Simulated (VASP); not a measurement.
**Ba2H3NO6: formation energy of interstitial F**

Wanted: what interstitial F costs in Ba2H3NO6 and how the lattice relaxes round it. The start is a cell from a database of measured crystal structures.

Program: VASP 6.6.1. Level of theory: PBE; plane waves and PAW (Ba_sv, O, N, H), in the first sound run; inputs show where later runs differ. Results are calculated unless marked as measured.

## (1) The host crystal

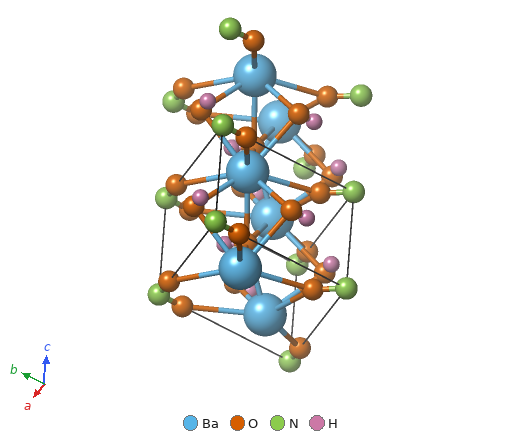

Start, viewed from a free direction; barium blue, oxygen orange, nitrogen green, hydrogen pink. 1×1×2 cells are drawn. Some periodic images of atoms are drawn too.

As a file:

```cif
data_structure
_symmetry_space_group_name_H-M 'P 1'
_symmetry_Int_Tables_number 1
_cell_length_a 6.9069
_cell_length_b 6.9069
_cell_length_c 3.8028
_cell_angle_alpha 90.000
_cell_angle_beta 90.000
_cell_angle_gamma 120.000
_cell_volume 157.11
loop_
_atom_site_label
_atom_site_type_symbol
_atom_site_fract_x
_atom_site_fract_y
_atom_site_fract_z
_atom_site_occupancy
Ba1 Ba 0.66667 0.33333 0.00000 1
Ba2 Ba 0.33333 0.66667 0.00000 1
O3 O 0.00000 0.44860 0.50000 1
O4 O 0.55140 0.55140 0.50000 1
O5 O 0.44860 0.00000 0.50000 1
O6 O 0.82040 0.00000 0.00000 1
O7 O 0.00000 0.82040 0.00000 1
O8 O 0.17960 0.17960 0.00000 1
N9 N 0.00000 0.00000 0.00000 1
H10 H 0.00000 0.33100 0.50000 1
H11 H 0.66900 0.66900 0.50000 1
H12 H 0.33100 0.00000 0.50000 1
```

## (2) Relaxing the host crystal

First cell and atoms are relaxed at a raised cutoff, so that later runs start from this functional's own cell.

File INCAR:

```
SYSTEM = Ba2H3NO6
PREC = Normal
ENCUT = 520
EDIFF = 1E-05
NELM = 120
ISMEAR = 0
SIGMA = 0.05
LREAL = Auto
ALGO = Fast
GGA = PE
NBANDS = 44
LORBIT = 11
LWAVE = .FALSE.
LCHARG = .FALSE.
KPAR = 4
IBRION = 2
NSW = 40
ISIF = 3
EDIFFG = -0.03
POTIM = 0.4
```

File POSCAR:

```
Ba2H3NO6
1.0
    6.9069000000      0.0000000000      0.0000000000
   -3.4534500000      5.9815508614      0.0000000000
    0.0000000000      0.0000000000      3.8028000000
Ba O N H
2 6 1 3
Direct
    0.6666666667      0.3333333333      0.0000000000
    0.3333333333      0.6666666667      0.0000000000
    0.0000000000      0.4486000000      0.5000000000
    0.5514000000      0.5514000000      0.5000000000
    0.4486000000      0.0000000000      0.5000000000
    0.8204000000      0.0000000000      0.0000000000
    0.0000000000      0.8204000000      0.0000000000
    0.1796000000      0.1796000000      0.0000000000
    0.0000000000      0.0000000000      0.0000000000
    0.0000000000      0.3310000000      0.5000000000
    0.6690000000      0.6690000000      0.5000000000
    0.3310000000      0.0000000000      0.5000000000
```

File KPOINTS:

```
Automatic mesh
0
Gamma
3 3 4
0 0 0
```

PAW data sets: Ba_sv, O, N and H (PBE family, release 64).

The run is started by

```console
> mpirun -np 4 vasp_std
```

Output:

```text
[banner, memory and clock lines left out]
running    4 mpi-ranks, on    1 nodes
 distrk:  each k-point on    1 cores,    4 groups
 distr:  one band on    1 cores,    1 groups

 POSCAR found type information on POSCAR BaO N H
 POSCAR found :  4 types and      12 ions
 LDA part: xc-table for (Slater+PW92), standard interpolation
 POSCAR, INCAR and KPOINTS ok, starting setup
 FFT: planning ... GRIDC
 FFT: planning ... GRID_SOFT
 FFT: planning ... GRID
 WAVECAR not read
 entering main loop
       N       E                     dE             d eps       ncg     rms          rms(c)
DAV:   1     0.429182638606E+03    0.42918E+03   -0.32701E+04   792   0.135E+03
DAV:   2    -0.454447577098E+02   -0.47463E+03   -0.45378E+03  1012   0.305E+02
DAV:   3    -0.782950872182E+02   -0.32850E+02   -0.32606E+02  1004   0.853E+01
DAV:   4    -0.792398137480E+02   -0.94473E+00   -0.94314E+00  1248   0.121E+01
DAV:   5    -0.792504847188E+02   -0.10671E-01   -0.10669E-01   964   0.128E+00    0.211E+01
RMM:   6    -0.676258729521E+02    0.11625E+02   -0.39468E+01   792   0.243E+01    0.786E+00
RMM:   7    -0.675867310224E+02    0.39142E-01   -0.40652E+00   817   0.786E+00    0.536E+00
RMM:   8    -0.673828860481E+02    0.20384E+00   -0.89055E-01   813   0.488E+00    0.110E+00
RMM:   9    -0.673742295707E+02    0.86565E-02   -0.27260E-01   858   0.181E+00    0.525E-01
RMM:  10    -0.673785292236E+02   -0.42997E-02   -0.56204E-02   872   0.918E-01    0.168E-01
RMM:  11    -0.673798638558E+02   -0.13346E-02   -0.17090E-02   905   0.451E-01    0.883E-02
RMM:  12    -0.673802734174E+02   -0.40956E-03   -0.47047E-03   985   0.200E-01    0.429E-02
RMM:  13    -0.673804344672E+02   -0.16105E-03   -0.15311E-03   960   0.102E-01    0.201E-02
RMM:  14    -0.673804866848E+02   -0.52218E-04   -0.59787E-04   846   0.587E-02    0.906E-03
RMM:  15    -0.673805149055E+02   -0.28221E-04   -0.27000E-04   667   0.337E-02    0.477E-03
RMM:  16    -0.673805266316E+02   -0.11726E-04   -0.10598E-04   636   0.225E-02    0.340E-03
RMM:  17    -0.673805314368E+02   -0.48052E-05   -0.50676E-05   568   0.136E-02
   1 F= -.67380531E+02 E0= -.67380531E+02  d E =-.673805E+02
 curvature:   0.00 expect dE= 0.000E+00 dE for cont linesearch  0.000E+00
 trial: gam= 0.00000 g(F)=  0.517E+02 g(S)=  0.375E+01 ort = 0.000E+00 (trialstep = 0.100E+01)
 search vector abs. value=  0.555E+02
 bond charge predicted
       N       E                     dE             d eps       ncg     rms          rms(c)
DAV:   1    -0.268801764572E+02    0.40500E+02   -0.37669E+03   860   0.252E+02    0.278E+01
RMM:   2    -0.526994831827E+02   -0.25819E+02   -0.39967E+02   862   0.779E+01    0.139E+01
RMM:   3    -0.566572005851E+02   -0.39577E+01   -0.71146E+01   886   0.297E+01    0.138E+01
RMM:   4    -0.567679916206E+02   -0.11079E+00   -0.19348E+01   983   0.111E+01    0.124E+01
RMM:   5    -0.602946995048E+02   -0.35267E+01   -0.19279E+01   908   0.118E+01    0.224E+01
RMM:   6    -0.612932796120E+02   -0.99858E+00   -0.40714E+00   966   0.550E+00    0.238E+01
RMM:   7    -0.549509405103E+02    0.63423E+01   -0.11057E+01   931   0.861E+00    0.206E+00
RMM:   8    -0.550319450301E+02   -0.81005E-01   -0.83628E-01   927   0.250E+00    0.165E+00
RMM:   9    -0.550760049356E+02   -0.44060E-01   -0.37864E-01   894   0.190E+00    0.250E+00
RMM:  10    -0.550322862532E+02    0.43719E-01   -0.10605E-01   979   0.844E-01    0.209E+00
RMM:  11    -0.549637685787E+02    0.68518E-01   -0.13548E-01   896   0.100E+00    0.920E-01
RMM:  12    -0.549654347592E+02   -0.16662E-02   -0.17837E-02   977   0.378E-01    0.948E-01
RMM:  13    -0.549587911823E+02    0.66436E-02   -0.67712E-03   929   0.222E-01    0.561E-01
RMM:  14    -0.549543091230E+02    0.44821E-02   -0.75472E-03   873   0.289E-01    0.388E-01
RMM:  15    -0.549526056830E+02    0.17034E-02   -0.62808E-03   880   0.248E-01    0.296E-01
RMM:  16    -0.549555542043E+02   -0.29485E-02   -0.44168E-03   877   0.194E-01    0.519E-01
RMM:  17    -0.549544086527E+02    0.11456E-02   -0.89890E-04   870   0.102E-01    0.439E-01
RMM:  18    -0.549524262926E+02    0.19824E-02   -0.18845E-03   892   0.138E-01    0.250E-01
RMM:  19    -0.549521001233E+02    0.32617E-03   -0.47749E-04   909   0.605E-02    0.190E-01
RMM:  20    -0.549518451111E+02    0.25501E-03   -0.17063E-04   806   0.386E-02    0.148E-01
RMM:  21    -0.549515624429E+02    0.28267E-03   -0.74597E-04   951   0.820E-02    0.399E-02
RMM:  22    -0.549515609258E+02    0.15170E-05   -0.11969E-04   766   0.294E-02    0.214E-02
RMM:  23    -0.549515630752E+02   -0.21493E-05   -0.18755E-05   560   0.126E-02
   2 F= -.54951563E+02 E0= -.54949724E+02  d E =0.124290E+02
[... from here on, the cycles between the ionic steps are left out ...]
   3 F= -.57904251E+02 E0= -.57904251E+02  d E =0.947628E+01
   4 F= -.61237598E+02 E0= -.61237598E+02  d E =0.614293E+01
   5 F= -.67603658E+02 E0= -.67603658E+02  d E =-.223127E+00
   6 F= -.70109508E+02 E0= -.70109508E+02  d E =-.272898E+01
   7 F= -.70383805E+02 E0= -.70383805E+02  d E =-.300327E+01
   8 F= -.70418979E+02 E0= -.70418979E+02  d E =-.303845E+01
   9 F= -.70421594E+02 E0= -.70421594E+02  d E =-.304106E+01
  10 F= -.70421379E+02 E0= -.70421379E+02  d E =-.304085E+01
  11 F= -.70438358E+02 E0= -.70438358E+02  d E =-.169784E-01
  12 F= -.70449372E+02 E0= -.70449372E+02  d E =-.279930E-01
  13 F= -.70474394E+02 E0= -.70474394E+02  d E =-.250216E-01
  14 F= -.70483369E+02 E0= -.70483369E+02  d E =-.339972E-01
  15 F= -.70483490E+02 E0= -.70483490E+02  d E =-.341179E-01
  16 F= -.70482757E+02 E0= -.70482757E+02  d E =0.732483E-03
  17 F= -.70483993E+02 E0= -.70483993E+02  d E =-.502820E-03
  18 F= -.70484888E+02 E0= -.70484888E+02  d E =-.895784E-03
  19 F= -.70486807E+02 E0= -.70486807E+02  d E =-.281435E-02
  20 F= -.70487171E+02 E0= -.70487171E+02  d E =-.317873E-02
  21 F= -.70487475E+02 E0= -.70487475E+02  d E =-.348274E-02
  22 F= -.70487771E+02 E0= -.70487771E+02  d E =-.295904E-03
  23 F= -.70488581E+02 E0= -.70488581E+02  d E =-.110555E-02
  24 F= -.70489791E+02 E0= -.70489791E+02  d E =-.231525E-02
  25 F= -.70490403E+02 E0= -.70490403E+02  d E =-.292750E-02
  26 F= -.70490454E+02 E0= -.70490454E+02  d E =-.297888E-02
  27 F= -.70490447E+02 E0= -.70490447E+02  d E =-.297155E-02
  28 F= -.70490546E+02 E0= -.70490546E+02  d E =-.992077E-04
 ZBRENT: can't locate minimum, use default step
 trial-energy change:   -0.000099  1 .order   -0.000090   -0.000094   -0.000087
 step:   0.5948(harm=  2.0693)  dis= 0.00216  next Energy=   -70.491099 (dE=-0.652E-03)
 bond charge predicted
       N       E                     dE             d eps       ncg     rms          rms(c)
DAV:   1    -0.704907799828E+02   -0.23663E-03   -0.28641E-02   792   0.727E-01    0.522E-02
RMM:   2    -0.704907965471E+02   -0.16564E-04   -0.43449E-04   675   0.820E-02    0.290E-02
RMM:   3    -0.704907916446E+02    0.49025E-05   -0.36952E-05   585   0.281E-02
  29 F= -.70490792E+02 E0= -.70490792E+02  d E =-.344647E-03
 curvature:  -1.47 expect dE=-0.882E-03 dE for cont linesearch -0.199E-03
 trial: gam= 0.16898 g(F)=  0.109E-03 g(S)=  0.490E-03 ort = 0.543E-03 (trialstep = 0.238E+00)
 search vector abs. value=  0.845E-03
 reached required accuracy - stopping structural energy minimisation
```

It took 3 min on 4 MPI ranks of Intel Xeon Platinum 8259CL at 2.50GHz (Skylake/Cascade Lake), shared host; peak memory 0.92 GiB.

Lines that name or quote the potential files are left out of all logs, and their timing lines are given in words.

OUTCAR, selected parts (step 2):

```text
ion  position               nearest neighbor table
   1  0.667  0.333  0.000-   3 2.78   3 2.78   5 2.78   5 2.78   4 2.78   4 2.78   6 2.98   7 2.98
                             8 2.98   2 3.99   2 3.99   2 3.99
   2  0.333  0.667  0.000-   5 2.78   5 2.78   3 2.78   3 2.78   4 2.78   4 2.78   7 2.98   6 2.98
                             8 2.98   1 3.99   1 3.99   1 3.99
   3  0.000  0.449  0.500-  10 0.81   1 2.78   1 2.78   2 2.78   2 2.78
   4  0.551  0.551  0.500-  11 0.81   2 2.78   2 2.78   1 2.78   1 2.78
   5  0.449  0.000  0.500-  12 0.81   2 2.78   2 2.78   1 2.78   1 2.78
   6  0.820  0.000  0.000-   9 1.24   1 2.98   2 2.98
   7  0.000  0.820  0.000-   9 1.24   2 2.98   1 2.98
   8  0.180  0.180  0.000-   9 1.24   1 2.98   2 2.98
   9  0.000  0.000  0.000-   6 1.24   7 1.24   8 1.24
  10  0.000  0.331  0.500-   3 0.81
  11  0.669  0.669  0.500-   4 0.81
  12  0.331  0.000  0.500-   5 0.81

  LATTYP: Found a hexagonal cell.
 ALAT       =     6.9069000000
 C/A-ratio  =     0.5505798549

 Subroutine GETGRP returns: Found 12 space group operations
 (whereof 12 operations were pure point group operations)

The static configuration has the point symmetry D_3h.

 Found      9 irreducible k-points:

   k-points           NKPTS =      9   k-points in BZ     NKDIM =      9   number of bands    NBANDS=     44

   dimension x,y,z NGX =    40 NGY =   40 NGZ =   24
   dimension x,y,z NGXF=    80 NGYF=   80 NGZF=   48

   ENCUT  =  520.0 eV  38.22 Ry    6.18 a.u.  12.84 12.84  7.07*2*pi/ulx,y,z

   NELECT =      64.0000    total number of electrons

 k-points in reciprocal lattice and weights: Automatic mesh
   0.00000000  0.00000000  0.00000000       0.028
   0.33333333  0.00000000  0.00000000       0.167
   0.33333333  0.33333333  0.00000000       0.056
   0.00000000  0.00000000  0.25000000       0.056
   0.33333333  0.00000000  0.25000000       0.333
   0.33333333  0.33333333  0.25000000       0.111
   0.00000000  0.00000000  0.50000000       0.028
   0.33333333  0.00000000  0.50000000       0.167
   0.33333333  0.33333333  0.50000000       0.056

 average (electrostatic) potential at core
       1 -37.0423       2 -37.0423       3 -72.9969       4 -72.9969       5 -72.9969
       6 -75.5885       7 -75.5885       8 -75.5885       9 -74.3728      10 -37.7745
      11 -37.7744      12 -37.7745

 E-fermi :   0.1186

 k-point     1 :       0.0000    0.0000    0.0000
  band No.  band energies     occupation
    ...
     28      -0.8744      2.00000
     29      -0.7170      2.00000
     30      -0.2871      2.00000
     31      -0.2871      2.00000
     32      -0.1643      2.00000
     33       3.1251      0.00000
     34       4.3781      0.00000
     35       4.8044      0.00000
     36       6.5140      0.00000
     37       6.5140      0.00000
    ...

 k-point     2 :       0.3333    0.0000    0.0000
  band No.  band energies     occupation
    ...
     28      -0.7536      2.00000
     29      -0.7211      2.00000
     30      -0.6118      2.00000
     31      -0.3014      2.00000
     32      -0.2580      2.00000
     33       3.0808      0.00000
     34       5.0373      0.00000
     35       5.2515      0.00000
     36       6.0775      0.00000
     37       6.1980      0.00000
    ...

 k-point     3 :       0.3333    0.3333    0.0000
  band No.  band energies     occupation
    ...
     28      -0.8790      2.00000
     29      -0.7567      2.00000
     30      -0.4889      2.00000
     31      -0.4889      2.00000
     32      -0.2387      2.00000
     33       3.0607      0.00000
     34       5.3869      0.00000
     35       5.6650      0.00000
     36       5.6650      0.00000
     37       6.0499      0.00000
    ...

  Total       -0.1558117     -0.1558117      0.3219660      0.0000000      0.0000000      0.0000000
  in kB       -1.5009305     -1.5009305      3.1014907      0.0000000      0.0000000      0.0000000
  external PRESSURE =       0.0332099 kB  Pullay stress =       0.0000000 kB

  energy-cutoff  :      520.00
  volume of cell :      166.32
      direct lattice vectors                 reciprocal lattice vectors
     7.072069359  0.000000000  0.000000000     0.141401328  0.081638095 -0.000000000
    -3.536034680  6.124591723  0.000000000     0.000000000  0.163276190 -0.000000000
    -0.000000000  0.000000000  3.839958284     0.000000000 -0.000000000  0.260419496

 POSITION                                       TOTAL-FORCE (eV/Angst)
 -----------------------------------------------------------------------------------
      3.53603      2.04153      0.00000         0.000000     -0.000000     -0.000000
     -0.00000      4.08306      0.00000         0.000000     -0.000000     -0.000000
     -1.59780      2.76747      1.91998         0.013353     -0.023127     -0.000000
      1.93824      3.35712      1.91998         0.013353      0.023127      0.000000
      3.19560      0.00000      1.91998        -0.026705     -0.000000      0.000000
      5.80278      0.00000      0.00000         0.012147     -0.000000     -0.000000
     -2.90139      5.02536      3.83996        -0.006074      0.010520      0.000000
      0.63464      1.09923      0.00000        -0.006074     -0.010520     -0.000000
     -0.00000      0.00000      0.00000         0.000000     -0.000000     -0.000000
      5.96249      1.92185      1.91998         0.004565     -0.007907     -0.000000
      2.42645      4.20274      1.91998         0.004565      0.007907      0.000000
      2.21917      0.00000      1.91998        -0.009130     -0.000000     -0.000000
 -----------------------------------------------------------------------------------
    total drift:                                0.000112      0.000195      0.000001

  FREE ENERGIE OF THE ION-ELECTRON SYSTEM (eV)
  ---------------------------------------------------
  free  energy   TOTEN  =       -70.4907916446 eV

  energy  without entropy=      -70.4907916446  energy(sigma->0) =      -70.49079164

 reached required accuracy - stopping structural energy minimisation

 total charge
# of ion       s       p       d       tot
------------------------------------------
    1        2.002   5.636   0.241   7.879
    2        2.002   5.636   0.241   7.879
    3        1.561   3.521   0.000   5.082
    4        1.561   3.521   0.000   5.082
    5        1.561   3.521   0.000   5.082
    6        1.588   3.484   0.000   5.072
    7        1.588   3.484   0.000   5.072
    8        1.588   3.484   0.000   5.072
    9        1.212   2.590   0.000   3.801
   10        0.628   0.120   0.000   0.748
   11        0.628   0.120   0.000   0.748
   12        0.628   0.120   0.000   0.748
--------------------------------------------------
tot         16.545  35.238   0.483  52.265

[... 3 further parts left out ...]
```

CONTCAR:

```
Ba2H3NO6
   1.00000000000000
     7.0720693593706363    0.0000000000000000    0.0000000000000000
    -3.5360346796853181    6.1245917225418625    0.0000000000000000
    -0.0000000000000000    0.0000000000000000    3.8399582839331474
  Ba              O               N               H
     2     6     1     3
Direct
     0.6666666667000030    0.3333333332999970    0.0000000000000000
     0.3333333332999970    0.6666666667000030    0.0000000000000000
     0.0000000000000007    0.4518617449737084    0.5000000000000000
     0.5481382550262923    0.5481382550262917    0.5000000000000000
     0.4518617449737068    0.0000000000000000    0.5000000000000000
     0.8205211143406731    0.0000000000000000    0.0000000000000000
     0.0000000000000000    0.8205211143406729    1.0000000000000000
     0.1794788856593273    0.1794788856593274    0.0000000000000000
     0.0000000000000000    0.0000000000000000    0.0000000000000000
     0.9999999999999992    0.3137930487155581    0.5000000000000000
     0.6862069512844414    0.6862069512844420    0.5000000000000000
     0.3137930487155595    0.0000000000000000    0.5000000000000000
```

The gap is read on the k-mesh alone, so it is an upper bound where the band edges lie off the mesh. Harder data sets than Ba_sv exist (the GW ones), and pressures, volumes and forces can shift noticeably with them. The run keeps the 12 symmetry operations of its start, so it cannot find a distortion of lower symmetry.

(Continued in part 2 of 9.)

[Lines on the potential files, build, host, timing and source positions are cut from VASP's logs without a mark.]

[Logs are printed without paths, hosts, clocks, repeated set-up lines and the standing remarks that a program may print on its own settings, such as how far it seeks lower states.]

[Hosts, paths, dates, database ids (printed as entryN), source tags and the programs' standing remarks are cut or masked in the printed files.]

[Runs that stopped without an error message from VASP are left out.]

[In band tables of VASP the shares of atoms and orbitals are scaled to a sum of 1 inside the atoms' spheres.]
